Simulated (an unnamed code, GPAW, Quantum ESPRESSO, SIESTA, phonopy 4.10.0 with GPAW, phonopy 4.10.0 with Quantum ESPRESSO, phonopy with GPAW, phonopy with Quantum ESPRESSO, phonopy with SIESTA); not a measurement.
**Germanium (Fd-3m): bases and programs for finite displacements**

How far do programs and bases agree on the phonons of Germanium (Fd-3m)?

Method: DFT LDA, scalar-relativistic, plane waves, JTH PAW pseudopotentials (first level), in Quantum ESPRESSO 7.5.

## Step 1: The structure

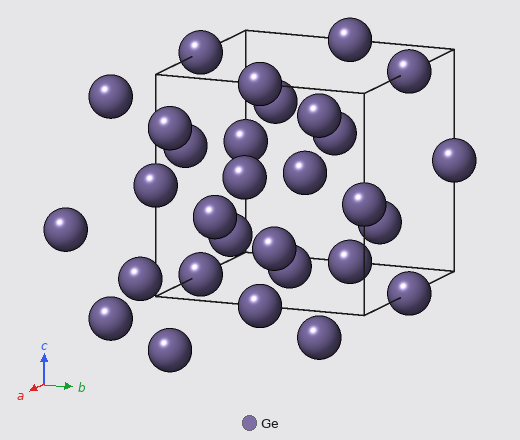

The cell as given, slightly off an axis (germanium purple). 2×1×1 cells are drawn. This picture shows the conventional cell, with its axes. Some periodic images of atoms are drawn too.

## Step 2: A probe with smearing

A cheap run with smearing and empty bands tells whether the crystal has a gap, which sets the smearing width and the k meshes later on.

This step: DFT LDA, scalar-relativistic, plane waves, PAW; PAW set soft_1 (unnamed code).

The input, input.yaml:

```yaml
crystal:
  lattice:
    - [0.0, 2.82891, 2.82891]
    - [2.82891, 0.0, 2.82891]
    - [2.82891, 2.82891, 0.0]
  atoms:
    - { symbol: Ge, position: [0.0, 0.0, 0.0] }
    - { symbol: Ge, position: [0.25, 0.25, 0.25] }
kpoints:
  mp_grid: { grid: [6, 6, 6] }
hamiltonian:
  xc: lda
  pseudopotentials: { kind: paw, paw: { folder: soft_1 }, xc_functional: pbe }
scf:
  occupations: { method: gaussian, width: 0.1 }
output:
  forces: true
  stress: true
  eigenvalues: true
```

Launch:

```
dft run input.yaml --threads 4 --pin off --max-ram 9216MiB --backend cpu --events-out ev --progress --plain --runs-dir out
```

Numbers of over 12 decimals in the logs are rounded to 6 here.

The program printed:

```text
Engine: dft, x86_64-unknown-linux-gnu
Pseudopotentials: kind: paw
Pseudopotential: Ge, paw, valence charge 14, recommended cutoff 420 eV (normal), soft_1/Ge.paw
Functional definition: SPW92
  exchange = slater_x
  correlation = pw_c
Crystal: 2 atoms, lattice volume = 45.278 Å³
Basis set: ecut = 420 eV, 893 PW (Γ)
Bands: 18, of which v1, the nominal top of the filled ones, is band 14 counted from 1 (13 counted from 0)
Symmetry: 48 space group operations
Space group: Fd-3m (ITA 227), of the structure as read, at distance tolerance 3.6e-5 Å
k-points: 16 of 216
Non-local potential: Ge, projectors of the file, l = 0: 2, l = 1: 2, l = 2: 3, l = 3: 1
PAW form: soft (Blöchl's): semilocal exchange-correlation on the pseudo side does not see the compensation charge
PAW frozen core: Ge, regenerated for the run's functional, and the local potential with it (the file was generated under x = pbe(κ = 0.804, μ = 0.219515), c = pbe(β = 0.066725))
[...]
E_ewald      = -2687.134708
  E_core_change = 3.816653  (= ΣΔE_core)
  E_smearing   = -0.001501  (= −TS)
  E_closure    = 0.000000  (closes the sum)
  Σ components = -8431.404062   (vs F -8431.404062, Δ=0.00e0)
--- Forces (eV/Å), atoms counted from 1 ---
  atom   1  Ge    -0.00000000    -0.00000000     0.00000000
  atom   2  Ge    -0.00000000    -0.00000000     0.00000000
  max |Σ_I F_I| component: 2.22e-16 eV/Å
--- Stress (GPa, compression-positive) ---
       -1.170267      -0.000000       0.000000
       -0.000000      -1.170267       0.000000
       -0.000000      -0.000000      -1.170267
  P = ⅓ Tr σ = -1.1703 GPa (-11.703 kbar)
--- Band table (eV; the first three rows and the last of 16) ---
  k-point 0: bands = [... 10 lower, -4.5768, 8.0524, 8.2376, 8.2376, 8.2376, 10.7613, 10.7613, 10.7613]
  k-point 1: bands = [... 10 lower, -4.2411, 5.0013, 7.7152, 7.7152, 9.0693, 11.4508, 11.4508, 12.2953]
  k-point 2: bands = [... 10 lower, -3.3107, 2.0970, 7.0713, 7.0713, 8.5116, 11.9811, 11.9811, 15.1296]
  k-point 15: bands = [... 10 lower, -0.6290, -0.6290, 4.4942, 4.4942, 10.8560, 10.8560, 14.7235, 14.7235]
[key lines of the parts left out:]
SCF converged after 7 iterations
Free energy (F): -8431.404062 eV
Fermi energy:    8.221321 eV
```

The job ended after 3.3 s (4 threads of Intel Xeon at 2.70GHz, shared host; peak memory 0.3 GiB; 1.6 s of CPU time).

Numbers from this step:

| Property | Result |
| --- | --- |
| pressure | -1.170 GPa |
| volume per atom | 22.64 Å³ |
| gap on the k-mesh | 0 eV |

No gap opens on this mesh, so smearing is kept; the start stands at -1.2 GPa.

## Step 3: The level's own cell, Quantum ESPRESSO LDA

A level has its own equilibrium cell, which is sought here; levels that aren't relaxed below take the first one's cell. Plane waves with JTH PAW potentials: the basis doesn't move with the atoms and converges with the cutoff.

This step: DFT LDA, scalar-relativistic, plane waves, JTH PAW pseudopotentials (Quantum ESPRESSO 7.5).

The input, relax.py:

```python
import os
import numpy as np
from ase.io import read, write
from ase.calculators.espresso import Espresso, EspressoProfile
from ase.constraints import FixSymmetry
from ase.optimize import BFGS
from ase.filters import FrechetCellFilter

def calculator(label):
    return Espresso(profile=EspressoProfile(command='mpirun -n 4 pw.x -nk 4', pseudo_dir=os.path.abspath('pseudo')), directory=label,
                    pseudopotentials={'Ge': 'Ge.upf'}, kpts=(14, 14, 14),
                    input_data=dict(ecutwfc=68.0, ecutrho=340.0, occupations='smearing', smearing='fd', degauss=0.00735, conv_thr=1e-10,
                                    mixing_beta=0.7, electron_maxstep=200, tprnfor=True, tstress=True, disk_io='none'))

atoms = read('POSCAR')
atoms.set_constraint(FixSymmetry(atoms, symprec=1e-3))
atoms.calc = calculator('relax')
opt = BFGS(FrechetCellFilter(atoms), trajectory='relax.traj')
if not opt.run(fmax=0.002, steps=80):
    raise RuntimeError('relaxation not converged')
print('cell', atoms.cell.cellpar().round(4), 'volume per atom', round(atoms.get_volume() / len(atoms), 4))
```

The input, POSCAR:

```
Ge
 1.0000000000000000
     0.0000000000000000    2.8289100000000000    2.8289100000000000
     2.8289100000000000    0.0000000000000000    2.8289100000000000
     2.8289100000000000    2.8289100000000000    0.0000000000000000
 Ge 
   2
Direct
  0.0000000000000000  0.0000000000000000 -0.0000000000000000
  0.2500000000000000  0.2500000000000000  0.2500000000000000
```

Launch:

```
python relax.py
```

The program printed:

```text
[clock times left out]
Step          Energy          fmax
BFGS:    0    -8429.280426        0.152363
BFGS:    1    -8429.281252        0.121700
BFGS:    2    -8429.282471        0.005195
BFGS:    3    -8429.282487        0.000552
cell [ 3.9798  3.9798  3.9798 60.     60.     60.    ] volume per atom 22.2865
```

Step by step:

| step | energy less that of the first step (eV) | volume (Å³) |
| --- | --- | --- |
| 1 | 0.0000 | 45.28 |
| 2 | -0.0008 | 45.13 |
| 3 | -0.0020 | 44.55 |
| 4 | -0.0021 | 44.57 |

| conventional cell, symmetrised | before | after | change |
| --- | --- | --- | --- |
| a (Å) | 5.658 | 5.628 | -0.5 % |
| b (Å) | 5.658 | 5.628 | -0.5 % |
| c (Å) | 5.658 | 5.628 | -0.5 % |
| volume (Å³/atom) | 22.64 | 22.29 | -1.6 % |

Final coordinates:

```
Ge
1.0
     0.00000    2.81415    2.81415
     2.81415    0.00000    2.81415
     2.81415    2.81415    0.00000
Ge
2
Direct
  0.00000 0.00000 0.00000
  0.25000 0.25000 0.25000
```

Worked out from the results:

```
volume per atom : 22.29 Å³
```

The cutoff is raised for this step, since the stress converges more slowly than the forces and a low one would shrink the cell.

## Step 4: Displaced cells, Quantum ESPRESSO LDA (own cell)

Moving one atom of a 2×2×2 supercell by 0.02 Å and reading all forces gives a row of force constants; symmetry keeps the number of cells small.

The input, forces.py:

```python
import os
import numpy as np
from ase.io import read, write
from ase.calculators.espresso import Espresso, EspressoProfile
from glob import glob

def calculator(label):
    return Espresso(profile=EspressoProfile(command='mpirun -n 4 pw.x -nk 4', pseudo_dir=os.path.abspath('pseudo')), directory=label,
                    pseudopotentials={'Ge': 'Ge.upf'}, kpts=(6, 6, 6),
                    input_data=dict(ecutwfc=50.0, ecutrho=250.0, occupations='smearing', smearing='fd', degauss=0.00735, conv_thr=1e-10,
                                    mixing_beta=0.7, electron_maxstep=200, tprnfor=True, tstress=False, disk_io='none'))

forces = []
for name in sorted(glob('POSCAR-*')):
    atoms = read(name, format='vasp')
    atoms.calc = calculator(name.replace('POSCAR', 'disp'))
    forces.append(atoms.get_forces())
    print(name, 'energy', round(atoms.get_potential_energy(), 6), 'eV  largest force', round(float(abs(forces[-1]).max()), 5), 'eV/A', flush=True)
np.save('forces.npy', np.array(forces))
```

The input, POSCAR:

```
Ge
 1.0000000000000000
     0.0000000000000000    2.8141506999999990    2.8141506999999990
     2.8141506999999990    0.0000000000000000    2.8141506999999986
     2.8141506999999990    2.8141506999999981    0.0000000000000000
 Ge 
   2
Direct
  0.0000000000000000  0.0000000000000000 -0.0000000000000000
  0.2500000000000000  0.2500000000000000  0.2500000000000000
```

The input, displace.py:

```python
import phonopy
from phonopy.interface.calculator import read_crystal_structure, write_supercells_with_displacements

cell, info = read_crystal_structure('POSCAR', interface_mode='vasp')
ph = phonopy.Phonopy(cell, supercell_matrix=[2, 2, 2], primitive_matrix='P')
ph.generate_displacements(distance=0.02)
write_supercells_with_displacements('vasp', ph.supercell, ph.supercells_with_displacements)
ph.save('phonopy_disp.yaml')
print(len(ph.supercells_with_displacements), 'displaced supercells of', len(ph.supercell), 'atoms')
```

Launch:

```
python displace.py
python forces.py
```

The program printed:

```text
POSCAR-001 energy -67434.197621 eV  largest force 0.16555 eV/A
```

The largest force component is 0.17 eV/Å. The forces are taken at 50 Ry, well under the cutoff of the relaxation, so they carry a larger basis error.

## Step 5: From forces to phonons, Quantum ESPRESSO LDA (own cell)

Forces over shifts give the constants, symmetry fills in the rest, and the drift of the forces is removed so that the acoustic modes vanish at Γ. Only wavevectors that fit the supercell are exact.

The input, phonons.py:

```python
import numpy as np
import phonopy

ph = phonopy.load('phonopy_disp.yaml', produce_fc=False, is_nac=False)
f = np.load('forces.npy')
ph.forces = f - f.mean(axis=1, keepdims=True)
ph.produce_force_constants()
ph.symmetrize_force_constants()
ph.run_mesh([2, 2, 2], is_gamma_center=True)
for q, w, x in zip(ph.mesh.qpoints, ph.mesh.weights, ph.mesh.frequencies):
    print('q', np.round(q, 4), 'weight', w, 'THz', np.round(x, 3))
ph.run_mesh([15, 15, 15], is_gamma_center=True)
ph.run_thermal_properties(temperatures=[100, 300], cutoff_frequency=0.05)
for t, F, S, C in zip(*ph.thermal_properties.thermal_properties):
    print(f'T {t:.0f} K  F {F:.3f} kJ/mol  S {S:.3f} J/K/mol  Cv {C:.3f} J/K/mol')
```

Launch:

```
python phonons.py
```

The program printed:

```text
q [0. 0. 0.] weight 1 THz [-0.    -0.     0.     8.621  8.621  8.621]
q [-0.5  0.   0. ] weight 4 THz [1.759 1.759 6.439 7.068 8.418 8.418]
q [-0.5 -0.5  0. ] weight 3 THz [2.187 2.187 7.032 7.032 8.008 8.008]
T 100 K  F 5.843 kJ/mol  S 22.764 J/K/mol  Cv 28.154 J/K/mol
T 300 K  F -3.420 kJ/mol  S 65.369 J/K/mol  Cv 45.988 J/K/mol
```

Numbers from this step:

```yaml
share_of_modes_beyond_3i_cm_minus1_on_the_dense_interpolated_mesh: 0
mean_frequency: 188.7 cm⁻¹
debye_temperature_second_moment: 389 K
logarithmic_mean_frequency: 159.1 cm⁻¹
lowest_frequency_on_the_path: 0 cm⁻¹
highest_optical_zone_centre_mode_no_lo_to_term: 287.6 cm⁻¹
lowest_optical_zone_centre_mode: 287.6 cm⁻¹
lowest_mode_on_the_q_mesh_acoustic_ones_at_the_zone_centre_apart: 58.68 cm⁻¹
zero_point_energy_per_atom: 35.1 meV
heat_capacity_at_300_k: 23.00 J/(mol atoms K)
vibrational_entropy_at_300_k: 32.70 J/(mol atoms K)
```

No LO-TO term; unit eigenvectors of the mass-weighted matrix. Modes at Γ:

| mode | frequency (cm⁻¹) | symmetry |
| --- | --- | --- |
| 1 | 0.0 | T1u |
| 2 | 0.0 | T1u |
| 3 | 0.0 | T1u |
| 4 | 287.6 | T2g |
| 5 | 287.6 | T2g |
| 6 | 287.6 | T2g |

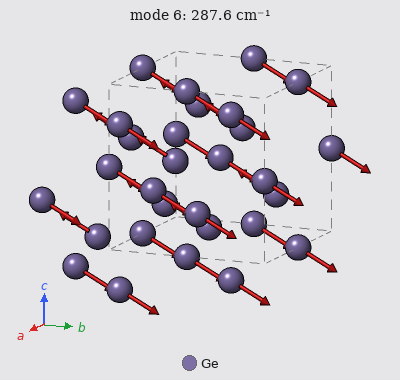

Displacement patterns of mode 6 at Γ; arrows are exaggerated. 2×1×1 conventional cells are drawn. Some periodic images of atoms are drawn too.

Frequencies (cm⁻¹) at each irreducible wavevector; negative means imaginary. Frequencies by wavevector:

| q (fractions) | star | mode 1 | mode 2 | mode 3 | mode 4 | mode 5 | mode 6 |
| --- | --- | --- | --- | --- | --- | --- | --- |
| 0 0 0 | 1 | 0 | 0 | 0 | 287.6 | 287.6 | 287.6 |
| -0.5 0 0 | 4 | 58.68 | 58.68 | 214.8 | 235.8 | 280.8 | 280.8 |
| -0.5 -0.5 0 | 3 | 72.94 | 72.94 | 234.6 | 234.6 | 267.1 | 267.1 |

Phonopy, no LO-TO term. The phonon branches at the labelled points (cm⁻¹):

| point | branch 1 | branch 2 | branch 3 | branch 4 | branch 5 | branch 6 |
| --- | --- | --- | --- | --- | --- | --- |
| Γ | 0 | 0 | 0 | 288 | 288 | 288 |
| X | 73 | 73 | 235 | 235 | 267 | 267 |
| U | 70 | 120 | 213 | 227 | 271 | 275 |
| jump to K | 70 | 120 | 213 | 227 | 271 | 275 |
| Γ | 0 | 0 | 0 | 288 | 288 | 288 |
| L | 59 | 59 | 215 | 236 | 281 | 281 |
| W | 106 | 106 | 217 | 217 | 273 | 273 |
| X | 73 | 73 | 235 | 235 | 267 | 267 |

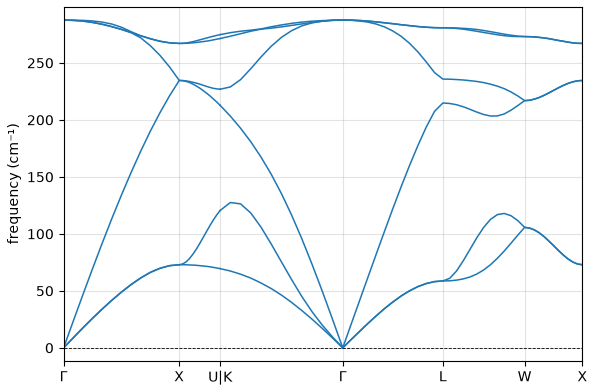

Phonon branches along the path.

Harmonic thermodynamic functions per atom, summed by phonopy over a mesh off the zone centre; melting is ignored. Thermodynamic functions:

| T (K) | F_vib (meV/atom) | S (J/mol-atom/K) | C_V (J/mol-atom/K) |
| --- | --- | --- | --- |
| 0 | 35.1 | 0 | 0 |
| 50 | 34.33 | 4.323 | 6.878 |
| 100 | 30.27 | 11.39 | 14.08 |
| 200 | 11.73 | 23.75 | 20.93 |
| 300 | -17.77 | 32.7 | 23 |
| 400 | -55.3 | 39.45 | 23.81 |
| 500 | -99.06 | 44.81 | 24.21 |
| 600 | -147.9 | 49.24 | 24.43 |
| 700 | -200.9 | 53.02 | 24.56 |
| 800 | -257.6 | 56.3 | 24.65 |
| 900 | -317.5 | 59.21 | 24.71 |
| 1000 | -380.2 | 61.82 | 24.76 |

The lowest mode on the 2×2×2 mesh, acoustic ones at Γ apart, lies at 59 cm⁻¹.

## Step 6: Relaxing the cell, GPAW LDA

A level has its own equilibrium cell, which is sought here; levels that aren't relaxed below take the first one's cell. Plane waves don't move with the atoms and converge with the cutoff; the PAW setups add fixed atomic parts.

This step: DFT LDA, scalar-relativistic, plane waves, GPAW PAW setups (GPAW 26.7.0).

The input, relax.py:

```python
import os
import numpy as np
from ase.io import read, write
from gpaw import GPAW, PW, FermiDirac
from ase.constraints import FixSymmetry
from ase.optimize import BFGS
from ase.filters import FrechetCellFilter

def calculator(label):
    return GPAW(mode=PW(650), xc='LDA', kpts={'size': (14, 14, 14), 'gamma': True}, occupations=FermiDirac(0.1),
                convergence={'forces': 1e-4, 'density': 1e-7}, maxiter=200, txt=label + '.txt')

atoms = read('POSCAR')
atoms.set_constraint(FixSymmetry(atoms, symprec=1e-3))
atoms.calc = calculator('relax')
opt = BFGS(FrechetCellFilter(atoms), trajectory='relax.traj')
if not opt.run(fmax=0.002, steps=80):
    raise RuntimeError('relaxation not converged')
print('cell', atoms.cell.cellpar().round(4), 'volume per atom', round(atoms.get_volume() / len(atoms), 4))
```

POSCAR is that of step 4.

Launch:

```
mpirun -n 4 gpaw python relax.py
```

The program printed:

```text
[clock times left out]
Step          Energy          fmax
BFGS:    0      -10.393675        0.021435
BFGS:    1      -10.393696        0.016772
BFGS:    2      -10.393737        0.000047
cell [ 3.9826  3.9826  3.9826 60.     60.     60.    ] volume per atom 22.3336
cell [ 3.9826  3.9826  3.9826 60.     60.     60.    ] volume per atom 22.3336
cell [ 3.9826  3.9826  3.9826 60.     60.     60.    ] volume per atom 22.3336
cell [ 3.9826  3.9826  3.9826 60.     60.     60.    ] volume per atom 22.3336
```

Hardware: 4 MPI ranks.

Little changed from the start: no atom moved by 0.005 Å and no cell edge by 0.1 %.

Numbers from this step:

| Item | Value |
| --- | --- |
| volume per atom | 22.33 Å³ |

Its volume is 0.2 % above that of the first level. The cutoff is raised for this step, since the stress converges more slowly than the forces and a low one would shrink the cell.

## Step 7: Forces on displaced supercells, GPAW LDA (own cell)

The input, forces.py:

```python
import os
import numpy as np
from ase.io import read, write
from gpaw import GPAW, PW, FermiDirac
from glob import glob
from ase.parallel import parprint, world

def calculator(label):
    return GPAW(mode=PW(600), xc='LDA', kpts={'size': (6, 6, 6), 'gamma': True}, occupations=FermiDirac(0.1),
                convergence={'forces': 1e-4, 'density': 1e-7}, maxiter=200, txt=label + '.txt')

forces = []
for name in sorted(glob('POSCAR-*')):
    atoms = read(name, format='vasp')
    atoms.calc = calculator(name.replace('POSCAR', 'disp'))
    forces.append(atoms.get_forces())
    parprint(name, 'energy', round(atoms.get_potential_energy(), 6), 'eV  largest force', round(float(abs(forces[-1]).max()), 5), 'eV/A', flush=True)
if world.rank == 0:
    np.save('forces.npy', np.array(forces))
```

The input, POSCAR:

```
Ge
 1.0000000000000000
     0.0000000000000000    2.8161322999999991    2.8161322999999991
     2.8161322999999996    0.0000000000000000    2.8161322999999991
     2.8161322999999996    2.8161322999999991    0.0000000000000000
 Ge 
   2
Direct
  0.0000000000000000  0.0000000000000000 -0.0000000000000000
  0.2500000000000000  0.2500000000000000  0.2500000000000000
```

displace.py is that of step 4.

Launch:

```
python displace.py
mpirun -n 4 gpaw python forces.py
```

The program printed:

```text
POSCAR-001 energy -83.123799 eV  largest force 0.16829 eV/A
```

Numbers from this step:

```yaml
net_force_left_over_by_displaced_cell: 0 eV/Å
```

The largest force component is 0.17 eV/Å.

## Step 8: From forces to phonons, GPAW LDA (own cell)

phonons.py is that of step 5.

Launch:

```
python phonons.py
```

The program printed:

```text
q [0. 0. 0.] weight 1 THz [-0.     0.     0.     8.727  8.727  8.727]
q [-0.5  0.   0. ] weight 4 THz [1.747 1.747 6.477 7.144 8.494 8.494]
q [-0.5 -0.5  0. ] weight 3 THz [2.18  2.18  7.084 7.084 8.065 8.065]
T 100 K  F 5.892 kJ/mol  S 22.703 J/K/mol  Cv 27.980 J/K/mol
T 300 K  F -3.340 kJ/mol  S 65.167 J/K/mol  Cv 45.929 J/K/mol
```

Worked out from the results:

```yaml
mean_frequency: 190.1 cm⁻¹
debye_temperature_second_moment: 392 K
logarithmic_mean_frequency: 159.9 cm⁻¹
highest_optical_zone_centre_mode_no_lo_to_term: 291.1 cm⁻¹
lowest_optical_zone_centre_mode: 291.1 cm⁻¹
lowest_mode_on_the_q_mesh_acoustic_ones_at_the_zone_centre_apart: 58.29 cm⁻¹
zero_point_energy_per_atom: 35.36 meV
heat_capacity_at_300_k: 22.97 J/(mol atoms K)
vibrational_entropy_at_300_k: 32.60 J/(mol atoms K)
```

No LO-TO term; unit eigenvectors of the mass-weighted matrix. Modes at Γ:

| mode | frequency (cm⁻¹) | symmetry |
| --- | --- | --- |
| 1 | 0.0 | T1u |
| 2 | 0.0 | T1u |
| 3 | 0.0 | T1u |
| 4 | 291.1 | T2g |
| 5 | 291.1 | T2g |
| 6 | 291.1 | T2g |

Frequencies (cm⁻¹) at each irreducible wavevector; negative means imaginary. Frequencies by wavevector:

| q (fractions) | star | mode 1 | mode 2 | mode 3 | mode 4 | mode 5 | mode 6 |
| --- | --- | --- | --- | --- | --- | --- | --- |
| 0 0 0 | 1 | 0 | 0 | 0 | 291.1 | 291.1 | 291.1 |
| -0.5 0 0 | 4 | 58.29 | 58.29 | 216 | 238.3 | 283.3 | 283.3 |
| -0.5 -0.5 0 | 3 | 72.73 | 72.73 | 236.3 | 236.3 | 269 | 269 |

Phonopy, no LO-TO term. Phonon branches along the path, in cm⁻¹:

| point | branch 1 | branch 2 | branch 3 | branch 4 | branch 5 | branch 6 |
| --- | --- | --- | --- | --- | --- | --- |
| Γ | 0 | 0 | 0 | 291 | 291 | 291 |
| X | 73 | 73 | 236 | 236 | 269 | 269 |
| U | 69 | 121 | 214 | 229 | 273 | 277 |
| jump to K | 69 | 121 | 214 | 229 | 273 | 277 |
| Γ | 0 | 0 | 0 | 291 | 291 | 291 |
| L | 58 | 58 | 216 | 238 | 283 | 283 |
| W | 106 | 106 | 218 | 218 | 275 | 275 |
| X | 73 | 73 | 236 | 236 | 269 | 269 |

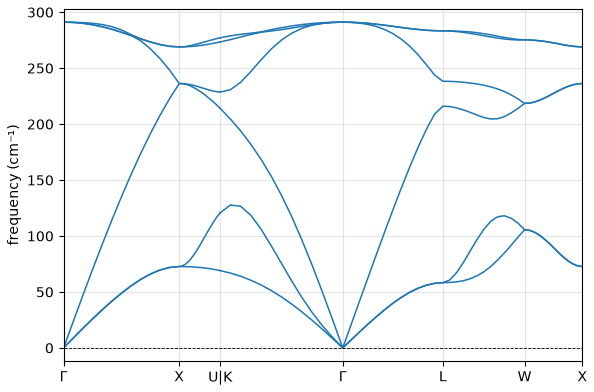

Phonon branches along the path.

Harmonic thermodynamic functions per atom, summed by phonopy over a mesh off the zone centre; melting is ignored. Thermodynamic functions:

| T (K) | F_vib (meV/atom) | S (J/mol-atom/K) | C_V (J/mol-atom/K) |
| --- | --- | --- | --- |
| 0 | 35.36 | 0 | 0 |
| 50 | 34.58 | 4.334 | 6.855 |
| 100 | 30.52 | 11.37 | 13.99 |
| 200 | 12.05 | 23.67 | 20.88 |
| 300 | -17.35 | 32.6 | 22.97 |
| 400 | -54.78 | 39.34 | 23.8 |
| 500 | -98.42 | 44.7 | 24.2 |
| 600 | -147.1 | 49.13 | 24.42 |
| 700 | -200 | 52.9 | 24.56 |
| 800 | -256.6 | 56.19 | 24.65 |
| 900 | -316.4 | 59.1 | 24.71 |
| 1000 | -379 | 61.7 | 24.75 |

The highest mode goes from 288 cm⁻¹ in the first level to 291 cm⁻¹, in a cell 0.2 % larger.

[end of part 1 of 2]

[Host names and launcher messages were left out of these logs when they were recorded.]

[Logs are printed without paths, hosts, clocks, repeated set-up lines and the standing remarks that a program may print on its own settings, such as how far it seeks lower states.]

[Hosts, paths, dates, database ids (printed as entryN), source tags and the programs' standing remarks are cut or masked in the printed files.]
